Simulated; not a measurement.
Input

```
crystal:
  lattice:
    - [0.0, 3.6581854746, 3.6581854746]
    - [3.6581854746, 0.0, 3.6581854746]
    - [3.6581854746, 3.6581854746, 0.0]
  atoms:
    - { symbol: Sn, position: [0.1612238762, 0.2795920413, 0.2795920413] }
    - { symbol: Sn, position: [0.6612238762, 0.7795920413, 0.7795920413] }
    - { symbol: Sn, position: [0.4112238762, 0.5295920413, 0.5295920413] }
    - { symbol: Se, position: [0.0, 0.0, 0.0] }
basis:
  ecutwfc: 420
kpoints:
  mp_grid: { grid: [12, 12, 12] }
hamiltonian:
  xc: pbesol
scf:
  occupations: { method: gaussian, width: 0.15 }
output:
  forces: true
  stress: true
  eigenvalues: true
  write_density: true
  write_potential: true
  elf: true
  volumetric_format: npy
```

Command:

```sh
dft run input.yaml --threads 1 --pin off --max-ram 2560MiB --backend cpu --events-out ev --progress --plain --runs-dir out
```

Below, planes, directions and counts refer to the conventional cell (a = 5.17 Å, b = 5.17 Å, c = 12.67 Å, α = 90.00°, β = 90.00°, γ = 120.00°).

Space group R3m; a structure from a database of computed crystals, not necessarily the ambient phase; changed on purpose from its base cell (all Sn atoms moved +0.375 Å, as atom 1 towards its neighbour atom 3 (Sn) at 3.168 A); not relaxed (largest force 0.6 eV/Å).

Computed with DFT PBEsol, scalar-relativistic, plane waves, PAW.

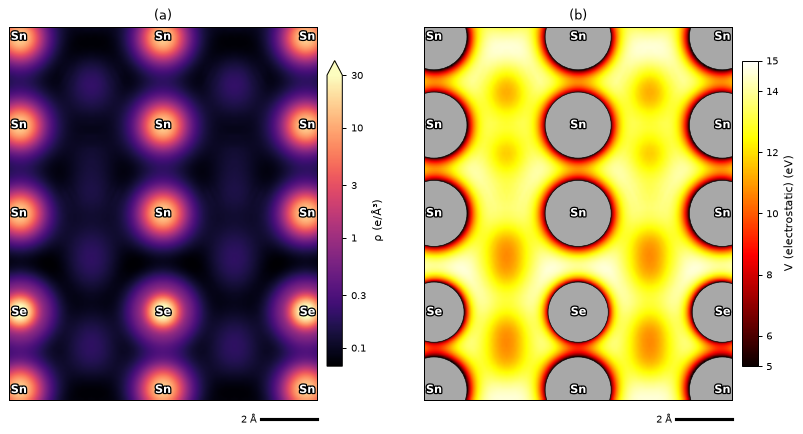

Sn$_{3}$Se. (a) valence pseudo-density; (b) electrostatic potential (local pseudopotential plus Hartree) felt by an electron on the (010) plane of the conventional cell. Grey discs cover the atomic cores in the potential map.

Q: Describe what can be read from this map.

A: The section cuts through Sn and Se sites.
Sn–Se (2.79 Å): ρ is about 0.32 e/Å³ halfway.
Between the atoms the lowest density in this plane is 0.07 e/Å³.
Outside the cores the potential energy rises away from the atoms and is highest about 1.8 Å from the nearest atoms; its zero is arbitrary.

Run time: the PBEsol single point behind this (4 atoms in its input) took 34 s of wall time on one thread of Intel Xeon 6975P-C (Granite Rapids), with a peak memory of 0.73 GiB. The host was shared with other jobs. The program was a development build.
